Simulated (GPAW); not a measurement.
**A GW run on Mg2Ge (Fm-3m) in GPAW, with inputs changed**

A base run on Mg2Ge (Fm-3m), then changed inputs.

Method: LDA and many-body steps on it, plane waves, in GPAW 26.7.0.

The database entry behind the starting cell differs from later determinations by our own check (0.1 to 0.3 % short, probably kX units), so it need not match the best structure at ambient conditions.

**1. Set-up**

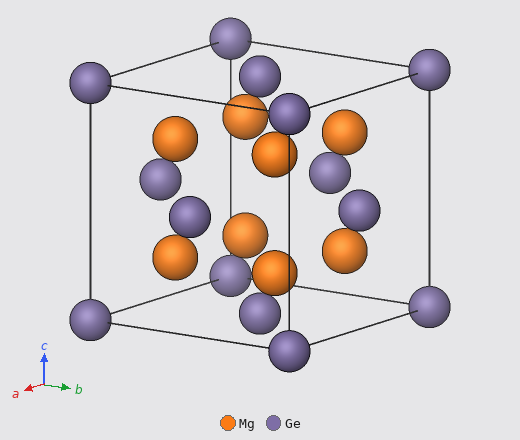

The cell as given, from a free direction (magnesium orange, germanium purple). This picture shows the conventional cell, with its axes. Some periodic images of atoms are drawn too.

Coordinates:

```xyz
3
Lattice="0.0000 3.1890 3.1890 3.1890 0.0000 3.1890 3.1890 3.1890 0.0000" Properties=species:S:1:pos:R:3 pbc="T T T"
Mg    1.5945    1.5945    1.5945
Mg    4.7835    4.7835    4.7835
Ge    0.0000    0.0000    0.0000
```

The cell and positions come from the Crystallography Open Database and are kept as given unless a step says otherwise.

**2. Base**

This step: GPAW 26.7.0; G0W0 on LDA, plane waves, PAW.

G0W0 replaces the xc potential by the self-energy, built once from these orbitals. Only a window of levels is corrected, while the sums run over the empty bands that the input names.

run.py

```python
import json
import numpy as np
from gpaw.mpi import world
from gpaw.response.g0w0 import G0W0

gw = G0W0('full.gpw',
    filename='gw',
    kpts=[0, 5],
    bands=(10, 14),
    ecut=48,
    nbands=48,
    integrate_gamma='WS',
    ppa=True)
gw.calculate()
res = {mode: {k: v for k, v in r.items() if k != 'sigma_eskwn'}
       for mode, r in gw.all_results.items()}

if world.rank == 0:
    with open('result.json', 'w') as f:
        json.dump(res, f, default=lambda x: x.tolist())
```

Run with:

```
> mpirun -n 4 gpaw python run.py
```

Numbers of over 12 decimals in the logs are rounded to 6 here.

Log:

```text
Using integrator: PointIntegrator
FrequencyGridDescriptor(from 0.000+0.000j to 0.000+27.211j eV, 2 points)
Nonperiodic BCs:  [False False False]
Using integrator: PointIntegrator
FrequencyGridDescriptor(from 0.000+0.000j to 0.000+27.211j eV, 2 points)
Nonperiodic BCs:  [False False False]
  ___  _ _ _
 |   || | | |
 | | || | | |
 |__ ||_____|
 |___|

BZ k-points: Symmetries present (total): 48

  [... matrices ...]
64 k-points: 4 x 4 x 4 Monkhorst-Pack grid + [1/8,1/8,1/8]
8 k-points in the irreducible part of the Brillouin zone
       k-points in crystal coordinates                weights
   0:     0.00000000    0.00000000    0.00000000          1/64
   1:     0.25000000    0.25000000    0.00000000          6/64
   2:     0.25000000    0.25000000    0.25000000          8/64
   3:     0.50000000    0.25000000   -0.25000000          6/64
   4:     0.50000000    0.25000000    0.25000000         12/64
   5:     0.50000000    0.50000000    0.00000000          3/64
   6:     0.50000000    0.50000000    0.25000000         24/64
   7:     0.50000000    0.50000000    0.50000000          4/64

Distributing spins, k-points and bands (1 x 2 x 4) over 4 processes
Number of blocks: 1

Quasi particle states:
k-points (IBZ indices): [0, 5]
Band range: (10, 14)
  [... matrices ...]
Computational parameters:
Plane wave cut-off: 48 eV
Number of bands: 48
Coulomb cutoff: None
Broadening: 0.1 eV

fxc modes: GW
Kernel: RPA
Using Godby-Needs plasmon-pole approximation:
  Fitting energy: i*E0, E0 = 1.000 Hartree
Summing all q:

Calculating screened Coulomb potential
No Coulomb truncation
FrequencyGridDescriptor(from 0.000+0.000j to 0.000+27.211j eV, 2 points)
Removing empty qpoint cache files...

Calculating chi0 body with:
    Ground state adapter containing:
    Number of spins: 1
    Number of kpoints: 64
    Number of irreducible kpoints: 8
    Number of completely occupied states: 12
    Number of partially occupied states: 12
    Occupied states memory: 2.53125 M / cpu

    Linear response parametrization:
    q_c: [0.0, 0.0, 0.0]
    Number of frequency points: 2
    Planewave cutoff: 48.0
    Number of bands: 48
    Number of planewaves: 59
    Broadening (eta): 1e-06
    comm.size: 4
    kncomm.size: 4
    blockcomm.size: 1

    Memory estimate of potentially large arrays:
        chi0_wGG: 0.106232 M / cpu
Integrating chi0 body.

Symmetries of q_c:
    Direct symmetries (Uq -> q): 48
    Indirect symmetries (TUq -> q): 0
In total 48 allowed symmetries.

  [... matrices ...]
8 groups of equivalent kpoints. 87.5% reduction.

Integral kind: response function
Integrating chi0 head and wings.

Symmetries of q_c:
    Direct symmetries (Uq -> q): 48
    Indirect symmetries (TUq -> q): 0
In total 48 allowed symmetries.

  [... matrices ...]
8 groups of equivalent kpoints. 87.5% reduction.

Integral kind: response function wings

Calculating chi0 body with:
    Ground state adapter containing:
    Number of spins: 1
    Number of kpoints: 64
    Number of irreducible kpoints: 8
    Number of completely occupied states: 12
    Number of partially occupied states: 12
    Occupied states memory: 2.53125 M / cpu

    Linear response parametrization:
[... the further q-points ...]

Results:
f:      Occupation numbers
eps:     KS-eigenvalues [eV]
vxc:     KS vxc [eV]
exx:     Exact exchange [eV]
sigma:   Self-energies [eV]
dsigma:  Self-energy derivatives
Z:       Renormalization factors
qp:      QP-energies [eV]

k-point 0 (0): (0.000, 0.000, 0.000)                GW
band       f     eps     vxc     exx   sigma  dsigma       Z      qp
                                                                   GW
  10   1.000   4.334 -12.118 -13.069   1.200  -0.293   0.773   4.526
  11   1.000   4.334 -12.118 -13.069   1.200  -0.293   0.773   4.526
  12   0.000   5.261 -12.528  -8.254  -3.180  -0.283   0.780   6.115
  13   0.000   7.115 -10.413  -6.189  -3.635  -0.292   0.774   7.570

k-point 1 (5): (0.500, 0.500, 0.000)                GW
band       f     eps     vxc     exx   sigma  dsigma       Z      qp
                                                                   GW
  10   1.000   2.319 -11.236 -13.103   1.811  -0.327   0.754   2.277
  11   1.000   2.319 -11.236 -13.103   1.811  -0.327   0.754   2.277
  12   0.000   4.448  -8.559  -5.051  -3.177  -0.276   0.784   4.707
  13   0.000   4.790 -10.361  -6.619  -3.129  -0.287   0.777   5.266
```

Wall time 13 s (4 MPI ranks of Arm Neoverse V1, shared host); peak memory 1.1 GiB; 53 s of CPU time.

Numbers from this step:

```yaml
g0w0_gap_on_the_points_computed: 0.1814 eV
least_direct_g0w0_gap_on_the_computed_points: 1.589 eV
z_at_the_valence_top: 0.7734
z_at_the_conduction_bottom: 0.7835
starting_gap_on_the_mesh: 0.1141 eV
k_of_the_valence_top: 0, 0, 0
k_of_the_conduction_bottom: 0.5, 0.5, 0
```

The gap on the mesh goes from 0.11 eV to 0.18 eV, a correction of +0.07 eV.

**3. Low response cutoff**

run.py: that of step 2 with these lines changed.

```diff
@@ -9,4 +9,4 @@
     bands=(10, 14),
-    ecut=48,
-    nbands=48,
+    ecut=10,
+    nbands=75,
     integrate_gamma='WS',
```

Run with:

```
> mpirun -n 4 gpaw python run.py
```

Log:

```text
Using integrator: PointIntegrator
FrequencyGridDescriptor(from 0.000+0.000j to 0.000+27.211j eV, 2 points)
Nonperiodic BCs:  [False False False]
Using integrator: PointIntegrator
FrequencyGridDescriptor(from 0.000+0.000j to 0.000+27.211j eV, 2 points)
Nonperiodic BCs:  [False False False]
  ___  _ _ _
 |   || | | |
 | | || | | |
 |__ ||_____|
 |___|

BZ k-points: Symmetries present (total): 48

  [... matrices ...]
64 k-points: 4 x 4 x 4 Monkhorst-Pack grid + [1/8,1/8,1/8]
8 k-points in the irreducible part of the Brillouin zone
       k-points in crystal coordinates                weights
   0:     0.00000000    0.00000000    0.00000000          1/64
   1:     0.25000000    0.25000000    0.00000000          6/64
   2:     0.25000000    0.25000000    0.25000000          8/64
[...]
6:     0.50000000    0.50000000    0.25000000         24/64
   7:     0.50000000    0.50000000    0.50000000          4/64

Distributing spins, k-points and bands (1 x 2 x 4) over 4 processes
Number of blocks: 1

Quasi particle states:
k-points (IBZ indices): [0, 5]
Band range: (10, 14)
  [... matrices ...]
Computational parameters:
Plane wave cut-off: 10 eV
Number of bands: 75
Coulomb cutoff: None
Broadening: 0.1 eV

fxc modes: GW
Kernel: RPA
Using Godby-Needs plasmon-pole approximation:
  Fitting energy: i*E0, E0 = 1.000 Hartree
Summing all q:

Calculating screened Coulomb potential
No Coulomb truncation
FrequencyGridDescriptor(from 0.000+0.000j to 0.000+27.211j eV, 2 points)
Removing empty qpoint cache files...

Calculating chi0 body with:
    Ground state adapter containing:
    Number of spins: 1
    Number of kpoints: 64
    Number of irreducible kpoints: 8
    Number of completely occupied states: 12
    Number of partially occupied states: 12
[...]
Number of frequency points: 2
    Planewave cutoff: 10.0
    Number of bands: 75
    Number of planewaves: 1
    Broadening (eta): 1e-06
    comm.size: 4
    kncomm.size: 4
    blockcomm.size: 1

    Memory estimate of potentially large arrays:
        chi0_wGG: 3.0517578125e-05 M / cpu
Integrating chi0 body.

Symmetries of q_c:
    Direct symmetries (Uq -> q): 48
    Indirect symmetries (TUq -> q): 0
In total 48 allowed symmetries.

  [... matrices ...]
8 groups of equivalent kpoints. 87.5% reduction.

Integral kind: response function
Integrating chi0 head and wings.

Symmetries of q_c:
    Direct symmetries (Uq -> q): 48
    Indirect symmetries (TUq -> q): 0
In total 48 allowed symmetries.

  [... matrices ...]
8 groups of equivalent kpoints. 87.5% reduction.

Integral kind: response function wings

Calculating chi0 body with:
    Ground state adapter containing:
    Number of spins: 1
    Number of kpoints: 64
    Number of irreducible kpoints: 8
    Number of completely occupied states: 12
    Number of partially occupied states: 12
    Occupied states memory: 2.53125 M / cpu

    Linear response parametrization:
[... the further q-points ...]

Results:
f:      Occupation numbers
eps:     KS-eigenvalues [eV]
vxc:     KS vxc [eV]
exx:     Exact exchange [eV]
sigma:   Self-energies [eV]
dsigma:  Self-energy derivatives
Z:       Renormalization factors
qp:      QP-energies [eV]

k-point 0 (0): (0.000, 0.000, 0.000)                GW
band       f     eps     vxc     exx   sigma  dsigma       Z      qp
                                                                   GW
  10   1.000   4.334 -12.118 -13.069   1.591  -0.248   0.801   4.846
  11   1.000   4.334 -12.118 -13.069   1.591  -0.248   0.801   4.846
  12   0.000   5.261 -12.528  -8.254  -2.939  -0.247   0.802   6.333
[...]
k-point 1 (5): (0.500, 0.500, 0.000)                GW
band       f     eps     vxc     exx   sigma  dsigma       Z      qp
                                                                   GW
[...]
12   0.000   4.448  -8.559  -5.051  -2.894  -0.253   0.798   4.938
  13   0.000   4.790 -10.361  -6.619  -2.671  -0.252   0.798   5.645
```

It took 17 s on 4 MPI ranks; peak memory 1.1 GiB.

This step gave:

```
G0W0 gap on the points computed              : 0.09176 eV
least direct G0W0 gap on the computed points : 1.487 eV
Z at the valence top                         : 0.8014
Z at the conduction bottom                   : 0.7982
starting gap on the mesh                     : 0.1141 eV
k of the valence top                         : 0, 0, 0
k of the conduction bottom                   : 0.5, 0.5, 0
```

**4. More bands than the file holds**

run.py: that of step 3 with these lines changed.

```diff
@@ -9,4 +9,4 @@
     bands=(10, 14),
-    ecut=10,
-    nbands=75,
+    ecut=64,
+    nbands=924,
     integrate_gamma='WS',
```

Run with:

```
> mpirun -n 4 gpaw python run.py
```

Log:

```text
Using integrator: PointIntegrator
FrequencyGridDescriptor(from 0.000+0.000j to 0.000+27.211j eV, 2 points)
Nonperiodic BCs:  [False False False]
Using integrator: PointIntegrator
FrequencyGridDescriptor(from 0.000+0.000j to 0.000+27.211j eV, 2 points)
Nonperiodic BCs:  [False False False]
  ___  _ _ _
 |   || | | |
 | | || | | |
 |__ ||_____|
 |___|

BZ k-points: Symmetries present (total): 48

  [... matrices ...]
64 k-points: 4 x 4 x 4 Monkhorst-Pack grid + [1/8,1/8,1/8]
8 k-points in the irreducible part of the Brillouin zone
       k-points in crystal coordinates                weights
   0:     0.00000000    0.00000000    0.00000000          1/64
   1:     0.25000000    0.25000000    0.00000000          6/64
   2:     0.25000000    0.25000000    0.25000000          8/64
[...]
6:     0.50000000    0.50000000    0.25000000         24/64
   7:     0.50000000    0.50000000    0.50000000          4/64

Distributing spins, k-points and bands (1 x 2 x 4) over 4 processes
Number of blocks: 1

Quasi particle states:
k-points (IBZ indices): [0, 5]
Band range: (10, 14)
  [... matrices ...]
Computational parameters:
Plane wave cut-off: 64 eV
Number of bands: 924
Coulomb cutoff: None
Broadening: 0.1 eV

fxc modes: GW
Kernel: RPA
Using Godby-Needs plasmon-pole approximation:
  Fitting energy: i*E0, E0 = 1.000 Hartree
Summing all q:

Calculating screened Coulomb potential
No Coulomb truncation
FrequencyGridDescriptor(from 0.000+0.000j to 0.000+27.211j eV, 2 points)
Removing empty qpoint cache files...

Calculating chi0 body with:
    Ground state adapter containing:
    Number of spins: 1
    Number of kpoints: 64
    Number of irreducible kpoints: 8
    Number of completely occupied states: 12
    Number of partially occupied states: 12
    Occupied states memory: 2.53125 M / cpu

    Linear response parametrization:
    q_c: [0.0, 0.0, 0.0]
    Number of frequency points: 2
    Planewave cutoff: 64.0
    Number of bands: 924
    Number of planewaves: 65
    Broadening (eta): 1e-06
    comm.size: 4
    kncomm.size: 4
    blockcomm.size: 1

    Memory estimate of potentially large arrays:
        chi0_wGG: 0.128937 M / cpu
Integrating chi0 body.

Symmetries of q_c:
    Direct symmetries (Uq -> q): 48
    Indirect symmetries (TUq -> q): 0
In total 48 allowed symmetries.

  [... matrices ...]
8 groups of equivalent kpoints. 87.5% reduction.

Integral kind: response function

--- the script ended with ---
AssertionError: Increase GS-nbands or decrease chi0-nbands!
```

It took 13 s on 4 MPI ranks; peak memory 0.98 GiB.

The run stopped with an error after 13 s.

The program's words: AssertionError: Increase GS-nbands or decrease chi0-nbands!

The fault put into this input: more bands than the file holds.

**5. The runs together**

Times are wall times on 4 MPI ranks of Arm Neoverse V1, shared host, good to a factor of about two.

| run | mesh | bands | screening cutoff (eV) | DFT gap (eV) | gap on the mesh (eV) | direct (eV) | time |
| --- | --- | --- | --- | --- | --- | --- | --- |
| base | 4×4×4 | 48 | 48 | 0.114 | 0.181 | 1.589 | 13 s |
| low response cutoff | 4×4×4 | 75 | 10 | 0.114 | 0.092 | 1.487 | 17 s |

**6. Results**

| Item | Value |
| --- | --- |
| base | 0.181 eV |
| low response cutoff | 0.092 eV |
| known limits | not at the basis limit; no spin-orbit coupling; coarse k mesh |

Low response cutoff: −0.090 eV against base (keys changed: ecut_chi and nbands; the shift is their joint effect). Bands and cutoff are finite, so the gap is not at the basis limit. The miss can reach some tenths of an eV and take either sign; the mesh is an error of its own. These stock PAW sets were not made for GW; the filled d or f shell of Ge lies in the frozen core, which bears on start and correction. In the G0W0 runs levels were corrected at 2 k points alone, so a gap called «on the mesh» is the least over those, and an edge elsewhere would be missed. The 4×4×4 mesh is coarse for this cell, which bears on the long-range parts of exchange and screening. The many-body steps are scalar-relativistic: spin-orbit coupling is not in them.

[Paths, hosts, dates, memory and timing lines, banners, echoed tables and standing remarks are left out of the program output.]

[Logs are printed without paths, hosts, clocks, repeated set-up lines and the standing remarks that a program may print on its own settings, such as how far it seeks lower states.]

[Runs of the session that timed out or met a known fault of the program may be left out.]

[Hosts, paths, dates, database ids (printed as entryN), source tags and the programs' standing remarks are cut or masked in the printed files.]
